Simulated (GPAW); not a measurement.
# LiMoO2 (R-3m): the Mo L₃ absorption edge, part 3 of 3

How does the Mo L₃ edge of LiMoO2 (R-3m) move when the bonds are compressed or stretched?

GPAW 26.7.0; X-ray absorption from dipole matrix elements to empty bands, plane-wave PAW LDA.

So far. Step 4 (Spectrum with XCH, Mo atom 1): The energy difference (zero at 2546 eV) isn't read as a photon energy: for so heavy an absorber the terms left out (core spin–orbit splitting, the hole's spin, the functional's error) amount to tens of eV or more. Step 6 (Spectrum with XCH, Mo atom 1): The scaled spectrum changes by 9 % r.m.s. The highest intensity below 24 eV stays at 2.0 eV.

## Step 7: Supercell without a hole, the energy reference

Level of this step: plane-wave PAW DFT, LDA, self-consistent field (GPAW).

The cell changes for the next run, so it gets a reference energy of its own.

The cell differs from the one that the last finished run ended in (a 5.483 → 5.593 Å, b 5.483 → 5.593 Å, c 6.170 → 6.294 Å).

scf.py reads:

```python
import numpy as np
from ase import Atoms
from ase.parallel import parprint, paropen
from gpaw import GPAW, PW, FermiDirac, Mixer, MixerDif, setup_paths
from gpaw.test import gen
setup_paths.insert(0, '.')
gen('Mo', name='nch2p', xcname='LDA', corehole=(2, 1, 0), write_xml=True)
from gpaw.mpi import world
world.barrier()

atoms = Atoms('Mo4O8Li4',
    cell=[[5.59338091, 0, 0],
     [2.79669046, -4.84400997, 0],
     [2.79669046, 1.61466999, -5.40280625]],
    scaled_positions=[[0, 0, 0],
     [0, 0.5, 0],
     [0.5, 0, 0],
     [0.5, 0.5, 0],
     [0.50721358, 0.24639321, 0.73917963],
     [0.50721358, 0.74639321, 0.73917963],
     [0.00721358, 0.24639321, 0.73917963],
     [0.00721358, 0.74639321, 0.73917963],
     [0.49278642, 0.75360679, 0.26082037],
     [0.49278642, 0.25360679, 0.26082037],
     [0.99278642, 0.75360679, 0.26082037],
     [0.99278642, 0.25360679, 0.26082037],
     [0, 0.5, 0.5],
     [0, 0, 0.5],
     [0.5, 0.5, 0.5],
     [0.5, 0, 0.5]],
    pbc=True)
atoms.calc = calc = GPAW(legacy_gpaw=True, mode=PW(500), xc='LDA', setups={0: 'nch2p'},
    kpts={'size': (5, 5, 5), 'gamma': True}, occupations=FermiDirac(0.1),
    charge=0, mixer=Mixer(0.1, 5, 50), maxiter=150,
    convergence={'density': 0.0001}, txt='scf.txt')
energy = atoms.get_potential_energy() + calc.get_reference_energy()
ef = calc.get_fermi_level()
out = dict(energy=energy, fermi=ef, forces=atoms.get_forces().tolist())
parprint(f'all-electron energy {energy:.4f} eV, Fermi level {ef:.4f} eV')
ev = np.array([[calc.get_eigenvalues(k, s) for k in range(len(calc.get_ibz_k_points()))] for s in range(calc.get_number_of_spins())])
out['homo'], out['lumo'], out['counts'] = ev[ev < ef].max(), ev[ev > ef].min(), sorted(set((ev < ef).sum((0, 2)).tolist()))
out['filled'] = (ev[:, 0] < ef).sum(1).tolist()
import json
with paropen('out.json', 'w') as f:
    json.dump(out, f)
```

On the command line:

```sh
OMP_NUM_THREADS=1 mpirun -n 2 gpaw python scf.py
```

Numbers of over 12 decimals in the logs are rounded to 6 here.

Output:

```text
Input parameters:
  convergence: {density: 0.0001}
  kpts: {gamma: True,
         size: (5, 5, 5)}
  maxiter: 150
  mixer: {backend: pulay,
          beta: 0.1,
          method: separate,
          nmaxold: 5,
          weight: 50}
  mode: {ecut: 500.0,
         name: pw}
  occupations: {fixmagmom: False,
                name: fermi-dirac,
                width: 0.1}
  setups: {0: nch2p}

Initialize ...

[...]
5s(1) :    -0.158732     0.977403
4p(6) :    -1.418343     0.336432
5p(0) :    -0.042684     0.983393
4d(5) :    -0.144545     0.664974
*d    :     0.855455
--------------------------------

Diagonalizing with gridspacing h=0.050

state   all-electron     PAW
-------------------------------
4s:      -2.366080    -2.366752
4p:      -1.418343    -1.419647
4d:      -0.144545    -0.146057
*f:                    0.066505
-------------------------------
all-electron energy -457235.0171 eV, Fermi level 9.1873 eV
[key lines of the parts left out:]
Converged after 20 iterations.
Dipole moment: (-0.000000, 0.000000, -0.000000) |e|*Ang
Free energy:   -134.137637
Fermi level: 9.18729
```

It took 4.8 min on 2 MPI ranks of Arm Neoverse V2, shared host; peak memory 0.5 GiB.

Reference energy: -457235.017 eV with the cores included.

## Step 8: Spectrum with XCH, Mo atom 1

Shorter bonds are expected to push antibonding states and scattering resonances up, and longer ones down; the cell is scaled to test that.

Changed against the first core-hole run: volume scale from 1 to 1.03.

xas.py reads:

```python
import numpy as np
from ase import Atoms
from ase.parallel import parprint, paropen
from gpaw import GPAW, PW, FermiDirac, Mixer, MixerDif, setup_paths
from gpaw.test import gen
setup_paths.insert(0, '.')
gen('Mo', name='fch2p', xcname='LDA', corehole=(2, 1, 1), write_xml=True)
from gpaw.mpi import world
world.barrier()

atoms = Atoms('Mo4O8Li4',
    cell=[[5.59338091, 0, 0],
     [2.79669046, -4.84400997, 0],
     [2.79669046, 1.61466999, -5.40280625]],
    scaled_positions=[[0, 0, 0],
     [0, 0.5, 0],
     [0.5, 0, 0],
     [0.5, 0.5, 0],
     [0.50721358, 0.24639321, 0.73917963],
     [0.50721358, 0.74639321, 0.73917963],
     [0.00721358, 0.24639321, 0.73917963],
     [0.00721358, 0.74639321, 0.73917963],
     [0.49278642, 0.75360679, 0.26082037],
     [0.49278642, 0.25360679, 0.26082037],
     [0.99278642, 0.75360679, 0.26082037],
     [0.99278642, 0.25360679, 0.26082037],
     [0, 0.5, 0.5],
     [0, 0, 0.5],
     [0.5, 0.5, 0.5],
     [0.5, 0, 0.5]],
    pbc=True)
atoms.calc = calc = GPAW(legacy_gpaw=True, mode=PW(500), xc='LDA', setups={0: 'fch2p'},
    kpts={'size': (5, 5, 5), 'gamma': True}, occupations=FermiDirac(0.1),
    charge=-1, mixer=Mixer(0.1, 5, 50), maxiter=150,
    convergence={'density': 0.0001}, txt='scf.txt')
energy = atoms.get_potential_energy() + calc.get_reference_energy()
ef = calc.get_fermi_level()
out = dict(energy=energy, fermi=ef, forces=atoms.get_forces().tolist())
parprint(f'all-electron energy {energy:.4f} eV, Fermi level {ef:.4f} eV')
ev = np.array([[calc.get_eigenvalues(k, s) for k in range(len(calc.get_ibz_k_points()))] for s in range(calc.get_number_of_spins())])
out['homo'], out['lumo'], out['counts'] = ev[ev < ef].max(), ev[ev > ef].min(), sorted(set((ev < ef).sum((0, 2)).tolist()))
out['filled'] = (ev[:, 0] < ef).sum(1).tolist()

from ase.units import Ha
from gpaw.xas import dipole_matrix_elements
nb = int(calc.get_number_of_electrons() / 2) + 110
top, nb = nb, nb + 8 + nb // 12
nscf = calc.fixed_density(kpts={'size': (5, 5, 5), 'gamma': True}, nbands=nb,
    convergence={'bands': top, 'eigenstates': 1e-5}, maxiter=60, txt='nscf.txt')
cell = atoms.cell.array
ops = [cell.T @ U.T @ np.linalg.inv(cell.T) for U in nscf.wfs.kd.symmetry.op_scc]
E = np.arange(-6, 34, 0.1)
fwhm = np.interp(E, [4, 25], [1.78, 3.5])
Y, X, zero, highest = 0, 0, 1e9, 1e9
for spin in range(nscf.get_number_of_spins()):
    wfs = nscf.wfs
    A = dipole_matrix_elements(wfs.setups[0])
    eps = np.zeros((wfs.kd.nibzkpts, nb))
    d = np.zeros((3, A.shape[1], wfs.kd.nibzkpts, nb), complex)
    for kpt in wfs.kpt_u:
        if kpt.s == spin and 0 in kpt.P_ani:
            eps[kpt.k] = kpt.eps_n * Ha
            d[:, :, kpt.k] = (kpt.weight * wfs.nspins / 2) ** 0.5 * np.inner(A, kpt.P_ani[0])
    world.sum(eps)
    world.sum(d)
    T = np.einsum('amkn,bmkn->abkn', d, d.conj()).real
    T = sum(np.einsum('ai,ijkn,bj->abkn', R, T, R) for R in ops) / len(ops)
    empty = eps > ef
    zero, highest = min(zero, eps[empty].min()), min(highest, eps[:, top - 1].min())
    lines = [(eps, T, empty)] if spin == 0 else lines + [(eps, T, empty)]
for eps, T, empty in lines:
    f = np.einsum('aakn->akn', T).reshape(3, -1)
    x = eps.ravel() - zero
    w = np.interp(x, E, fwhm) / 2.35482
    g = np.exp(-0.5 * ((E[:, None] - x) / w) ** 2) / (w * (2 * np.pi) ** 0.5)
    Y = Y + (f * empty.ravel()) @ g.T
    X = X + (f * ~empty.ravel()) @ g.T
out.update(E=E.round(2).tolist(), xas=Y.tolist(), xes=X.tolist(), zero=zero, valid=highest - zero, nk=len(eps), nb=nb)
for i in range(0, len(E), 10):
    parprint(f'{E[i]:7.2f}', *(f'{v:10.3e}' for v in Y[:, i]))
import json
with paropen('out.json', 'w') as f:
    json.dump(out, f)
```

On the command line:

```sh
OMP_NUM_THREADS=1 mpirun -n 2 gpaw python xas.py
```

Output:

```text
Input parameters:
  charge: -1
  convergence: {density: 0.0001}
  kpts: {gamma: True,
         size: (5, 5, 5)}
  maxiter: 150
  mixer: {backend: pulay,
          beta: 0.1,
          method: separate,
          nmaxold: 5,
          weight: 50}
  mode: {ecut: 500.0,
         name: pw}
  occupations: {fixmagmom: False,
                name: fermi-dirac,
                width: 0.1}
  setups: {0: fch2p}

Initialize ...

[...]
*d    :     0.464782
--------------------------------

Diagonalizing with gridspacing h=0.050

state   all-electron     PAW
-------------------------------
4s:      -2.902441    -2.903099
4p:      -1.920775    -1.922004
4d:      -0.535218    -0.537058
*f:                   -0.026104
-------------------------------
all-electron energy -454688.7131 eV, Fermi level 9.0225 eV
[...]
32.00  6.584e-06  6.584e-06  7.072e-06
  33.00  6.494e-06  6.494e-06  7.044e-06
[key lines of the parts left out:]
Converged after 15 iterations.
Dipole moment: (-0.000000, -0.000000, 0.000000) |e|*Ang
Free energy:   -141.764086
Fermi level: 9.02249
```

Elapsed: 12 min, on 2 MPI ranks; peak memory 1 GiB.

| E (eV) | first run | this run |
| --- | --- | --- |
| -2.0 | 0.00 | 0.00 |
| -1.0 | 0.05 | 0.06 |
| 0.0 | 0.64 | 0.76 |
| 1.0 | 3.68 | 4.18 |
| 2.0 | 6.78 | 6.76 |
| 3.0 | 3.27 | 2.81 |
| 4.0 | 0.55 | 0.42 |
| 5.0 | 0.11 | 0.10 |
| 6.0 | 0.14 | 0.16 |
| 7.0 | 0.20 | 0.20 |
| 8.0 | 0.21 | 0.21 |
| 9.0 | 0.25 | 0.25 |
| 10.0 | 0.27 | 0.27 |
| 11.0 | 0.27 | 0.28 |
| 12.0 | 0.32 | 0.35 |
| 13.0 | 0.44 | 0.48 |
| 14.0 | 0.54 | 0.57 |
| 15.0 | 0.59 | 0.57 |
| 16.0 | 0.53 | 0.48 |
| 17.0 | 0.42 | 0.38 |
| 18.0 | 0.35 | 0.35 |
| 19.0 | 0.36 | 0.38 |
| 20.0 | 0.41 | 0.42 |
| 21.0 | 0.44 | 0.45 |
| 22.0 | 0.44 | 0.45 |
| 23.0 | 0.45 | 0.46 |
| 24.0 | 0.47 | 0.49 |
| 25.0 | 0.50 | 0.53 |
| 26.0 | 0.55 | 0.58 |
| 27.0 | 0.59 | 0.62 |
| 28.0 | 0.62 | 0.64 |
| 29.0 | 0.62 | 0.62 |
| 30.0 | 0.59 | 0.57 |
| 31.0 | 0.53 | 0.51 |
| 32.0 | 0.47 | 0.46 |

The scaled spectrum changes by 8 % r.m.s. The highest intensity below 24 eV goes from 2.0 eV (6.78) to 1.8 eV (6.85).

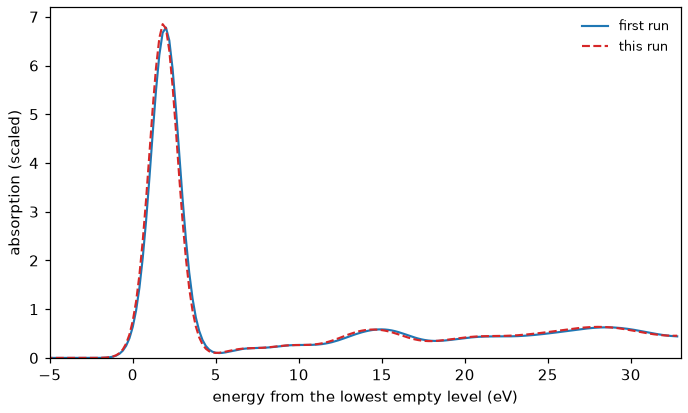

The effect of the change (volume scale from 1 to 1.03).

The photon energy of the zero moves by +0.04 eV.

## Step 9: Supercell without a hole, the energy reference

The cell changes for the next run, so it gets a reference energy of its own.

The cell differs from the one that the last finished run ended in (a 5.593 → 5.700 Å, b 5.593 → 5.700 Å, c 6.294 → 6.414 Å).

scf.py, as its differences from that of step 7:

```diff
@@ -11,5 +11,5 @@
 atoms = Atoms('Mo4O8Li4',
-    cell=[[5.59338091, 0, 0],
-     [2.79669046, -4.84400997, 0],
-     [2.79669046, 1.61466999, -5.40280625]],
+    cell=[[5.69994704, 0, 0],
+     [2.84997352, -4.93629894, 0],
+     [2.84997352, 1.64543298, -5.50574151]],
     scaled_positions=[[0, 0, 0],
```

On the command line:

```sh
OMP_NUM_THREADS=1 mpirun -n 2 gpaw python scf.py
```

Output:

```text
Input parameters:
  convergence: {density: 0.0001}
  kpts: {gamma: True,
         size: (5, 5, 5)}
  maxiter: 150
  mixer: {backend: pulay,
          beta: 0.1,
          method: separate,
          nmaxold: 5,
          weight: 50}
  mode: {ecut: 500.0,
         name: pw}
  occupations: {fixmagmom: False,
                name: fermi-dirac,
                width: 0.1}
  setups: {0: nch2p}

Initialize ...

[...]
<dir> UserWarning: Initial realspace grid (30,30,35) inconsistent with symmetries.
  warnings.warn(
<dir> UserWarning: Using symmetrized grid: (35,35,35).

  warnings.warn('Using symmetrized grid: ({},{},{}).\n'.format(*N_c))
<dir> UserWarning: Initial realspace grid (30,30,35) inconsistent with symmetries.
  warnings.warn(
<dir> UserWarning: Using symmetrized grid: (35,35,35).

  warnings.warn('Using symmetrized grid: ({},{},{}).\n'.format(*N_c))
all-electron energy -457233.8978 eV, Fermi level 8.3965 eV
[key lines of the parts left out:]
Converged after 17 iterations.
Dipole moment: (0.000000, -0.000000, -0.000000) |e|*Ang
Free energy:   -133.023920
Fermi level: 8.39650
```

It took 3.4 min on 2 MPI ranks; peak memory 0.45 GiB.

Reference energy: -457233.898 eV with the cores included.

## Step 10: Spectrum with XCH, Mo atom 1

Shorter bonds are expected to push antibonding states and scattering resonances up, and longer ones down; the cell is scaled to test that.

Changed against the first core-hole run: volume scale from 1 to 1.09.

xas.py, as its differences from that of step 8:

```diff
@@ -11,5 +11,5 @@
 atoms = Atoms('Mo4O8Li4',
-    cell=[[5.59338091, 0, 0],
-     [2.79669046, -4.84400997, 0],
-     [2.79669046, 1.61466999, -5.40280625]],
+    cell=[[5.69994704, 0, 0],
+     [2.84997352, -4.93629894, 0],
+     [2.84997352, 1.64543298, -5.50574151]],
     scaled_positions=[[0, 0, 0],
@@ -45,3 +45,3 @@
 from gpaw.xas import dipole_matrix_elements
-nb = int(calc.get_number_of_electrons() / 2) + 110
+nb = int(calc.get_number_of_electrons() / 2) + 115
 top, nb = nb, nb + 8 + nb // 12
```

On the command line:

```sh
OMP_NUM_THREADS=1 mpirun -n 2 gpaw python xas.py
```

Output:

```text
Input parameters:
  charge: -1
  convergence: {density: 0.0001}
  kpts: {gamma: True,
         size: (5, 5, 5)}
  maxiter: 150
  mixer: {backend: pulay,
          beta: 0.1,
          method: separate,
          nmaxold: 5,
          weight: 50}
  mode: {ecut: 500.0,
         name: pw}
  occupations: {fixmagmom: False,
                name: fermi-dirac,
                width: 0.1}
  setups: {0: fch2p}

Initialize ...

[...]
warnings.warn('Using symmetrized grid: ({},{},{}).\n'.format(*N_c))
<dir> UserWarning: Initial realspace grid (30,30,35) inconsistent with symmetries.
  warnings.warn(
<dir> UserWarning: Using symmetrized grid: (35,35,35).

  warnings.warn('Using symmetrized grid: ({},{},{}).\n'.format(*N_c))
all-electron energy -454687.5263 eV, Fermi level 8.2350 eV
[...]
32.00  6.843e-06  6.843e-06  7.388e-06
  33.00  7.140e-06  7.140e-06  7.666e-06
[key lines of the parts left out:]
Converged after 15 iterations.
Dipole moment: (0.000000, -0.000000, -0.000000) |e|*Ang
Free energy:   -140.582621
Fermi level: 8.23499
```

Elapsed: 9.8 min, on 2 MPI ranks; peak memory 0.83 GiB; 20 min of CPU time.

| E (eV) | first run | this run |
| --- | --- | --- |
| -2.0 | 0.00 | 0.00 |
| -1.0 | 0.05 | 0.07 |
| 0.0 | 0.64 | 1.06 |
| 1.0 | 3.68 | 5.12 |
| 2.0 | 6.78 | 6.47 |
| 3.0 | 3.27 | 2.05 |
| 4.0 | 0.55 | 0.26 |
| 5.0 | 0.11 | 0.12 |
| 6.0 | 0.14 | 0.18 |
| 7.0 | 0.20 | 0.20 |
| 8.0 | 0.21 | 0.22 |
| 9.0 | 0.25 | 0.25 |
| 10.0 | 0.27 | 0.27 |
| 11.0 | 0.27 | 0.31 |
| 12.0 | 0.32 | 0.43 |
| 13.0 | 0.44 | 0.55 |
| 14.0 | 0.54 | 0.57 |
| 15.0 | 0.59 | 0.51 |
| 16.0 | 0.53 | 0.41 |
| 17.0 | 0.42 | 0.34 |
| 18.0 | 0.35 | 0.36 |
| 19.0 | 0.36 | 0.40 |
| 20.0 | 0.41 | 0.45 |
| 21.0 | 0.44 | 0.46 |
| 22.0 | 0.44 | 0.48 |
| 23.0 | 0.45 | 0.50 |
| 24.0 | 0.47 | 0.55 |
| 25.0 | 0.50 | 0.59 |
| 26.0 | 0.55 | 0.63 |
| 27.0 | 0.59 | 0.66 |
| 28.0 | 0.62 | 0.64 |
| 29.0 | 0.62 | 0.59 |
| 30.0 | 0.59 | 0.53 |
| 31.0 | 0.53 | 0.49 |
| 32.0 | 0.47 | 0.49 |

Against the first run the r.m.s. difference is 23 %. A shift of -0.2 eV leaves 8 %. The highest intensity below 24 eV goes from 2.0 eV (6.78) to 1.6 eV (6.99).

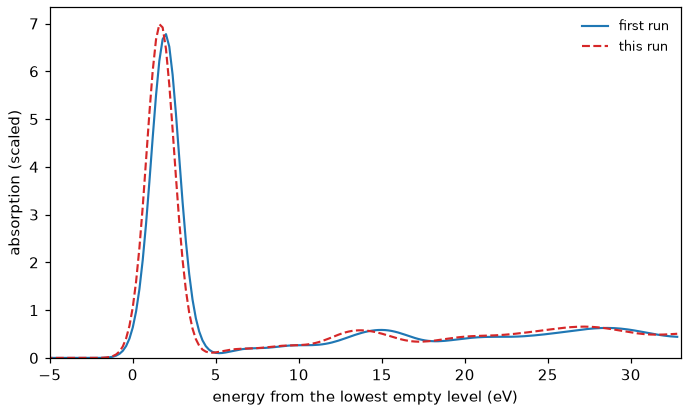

The effect of the change (volume scale from 1 to 1.09).

The photon energy of the zero moves by +0.11 eV.

## Step 11: The volumes side by side

| volume | nearest distance (Å) | shift of the zero (eV) | maximum 1 (eV above own zero) | maximum 2 (eV above own zero) | maximum 3 (eV above own zero) |
| --- | --- | --- | --- | --- | --- |
| 0.97 | 2.101 | -0.05 | 2.0 | 15.4 | 29.0 |
| 1 | 2.122 | +0.00 | 2.0 | 15.0 | 28.6 |
| 1.03 | 2.143 | +0.04 | 1.8 | 14.4 | 28.0 |
| 1.09 | 2.184 | +0.11 | 1.6 | 13.6 | 27.2 |

The curves, each shifted by its zero's change so that they share one photon-energy axis, counted from the zero at V × 1:

| E (eV) | V × 0.97 | V × 1 | V × 1.03 | V × 1.09 |
| --- | --- | --- | --- | --- |
| -2.0 | 0.00 | 0.00 | 0.00 | 0.00 |
| -1.0 | 0.05 | 0.05 | 0.05 | 0.05 |
| 0.0 | 0.60 | 0.64 | 0.70 | 0.85 |
| 1.0 | 3.40 | 3.68 | 3.98 | 4.59 |
| 2.0 | 6.68 | 6.78 | 6.78 | 6.71 |
| 3.0 | 3.56 | 3.27 | 3.00 | 2.49 |
| 4.0 | 0.67 | 0.55 | 0.47 | 0.33 |
| 5.0 | 0.12 | 0.11 | 0.11 | 0.11 |
| 6.0 | 0.13 | 0.14 | 0.16 | 0.17 |
| 7.0 | 0.20 | 0.20 | 0.20 | 0.20 |
| 8.0 | 0.21 | 0.21 | 0.21 | 0.22 |
| 9.0 | 0.24 | 0.25 | 0.25 | 0.25 |
| 10.0 | 0.27 | 0.27 | 0.26 | 0.27 |
| 11.0 | 0.27 | 0.27 | 0.28 | 0.30 |
| 12.0 | 0.30 | 0.32 | 0.35 | 0.42 |
| 13.0 | 0.40 | 0.44 | 0.48 | 0.54 |
| 14.0 | 0.51 | 0.54 | 0.57 | 0.58 |
| 15.0 | 0.58 | 0.59 | 0.57 | 0.52 |
| 16.0 | 0.57 | 0.53 | 0.49 | 0.42 |
| 17.0 | 0.46 | 0.42 | 0.38 | 0.35 |
| 18.0 | 0.37 | 0.35 | 0.35 | 0.35 |
| 19.0 | 0.36 | 0.36 | 0.37 | 0.40 |
| 20.0 | 0.40 | 0.41 | 0.42 | 0.44 |
| 21.0 | 0.43 | 0.44 | 0.44 | 0.46 |
| 22.0 | 0.44 | 0.44 | 0.45 | 0.47 |
| 23.0 | 0.43 | 0.45 | 0.46 | 0.50 |
| 24.0 | 0.44 | 0.47 | 0.49 | 0.54 |
| 25.0 | 0.47 | 0.50 | 0.53 | 0.58 |
| 26.0 | 0.52 | 0.55 | 0.57 | 0.63 |
| 27.0 | 0.56 | 0.59 | 0.62 | 0.65 |
| 28.0 | 0.60 | 0.62 | 0.64 | 0.64 |
| 29.0 | 0.62 | 0.62 | 0.62 | 0.60 |
| 30.0 | 0.60 | 0.59 | 0.57 | 0.54 |
| 31.0 | 0.55 | 0.53 | 0.51 | 0.50 |
| 32.0 | 0.48 | 0.47 | 0.46 | 0.49 |

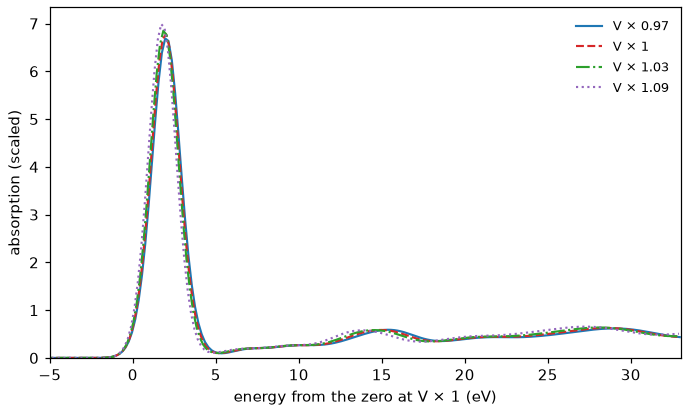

The edge at each volume, on one photon-energy scale.

## Step 12: Outcome

| Quantity | Value |
| --- | --- |
| absorber and edge | Mo L₃, atom 1 of the ground-state input (counted from 1) |
| surroundings | 6 O at 2.12 Å (distorted octahedral, site symmetry -3m) |
| highest intensity below 24 eV | 2.0 eV above the zero, height 6.78 |

From V × 0.97 to V × 1.09 the nearest distance grows by 0.083 Å and the zero moves by +0.16 eV. Above their own zero, the maxima move from 2.0 to 1.6 eV, from 15.4 to 13.6 eV and from 29.0 to 27.2 eV. The Mo L₃ edge of atom 1, with 6 O at 2.12 Å (distorted octahedral, site symmetry -3m), has its highest intensity of the first 24 eV at 2.0 eV above the zero, 6.8 times the mean level of the first 20 eV (Gaussian full width 1.78 eV up to 4 eV, rising linearly to 3.5 eV at 25 eV). At the Mo L₃ edge of atom 1 polarisation matters most near 2.0 eV, where the curves differ by 1.3 on this scale. Only the L₃ part is meant: spin–orbit coupling of the core level isn't computed and the L₂ copy isn't added. The script folds with a Gaussian, whereas the core hole's own line is a Lorentzian, so the onset is too steep and the first peak too high. The primitive cell holds an odd number of electrons, so a spin-paired run has to come out metallic; that is right for a metal, but some such compounds are magnetic or distorted insulators. The holes are only 5.5 Å apart, so the shape is probably not converged with cell size; no larger cell was run here. The mesh is coarse (0.31 Å⁻¹ between points), so small maxima may be mesh ripples. The structure is a computed Materials Project entry and may be a hypothetical form.

[Banner, clock and machine lines of the logs are left out without a mark of their own.]

[Logs are printed without paths, hosts, clocks, repeated set-up lines and the standing remarks that a program may print on its own settings, such as how far it seeks lower states.]

[Hosts, paths, dates, database ids (printed as entryN), source tags and the programs' standing remarks are cut or masked in the printed files.]

[Lists of maxima count a maximum above −3 eV only where it reaches 4 % of the highest in the window and stands out from its surroundings by 2 % of it (1.5 % where it reaches 55 %); shoulders and weaker maxima are passed over, and of the rest the first, up to two pre-edge ones and the few strongest are named.]
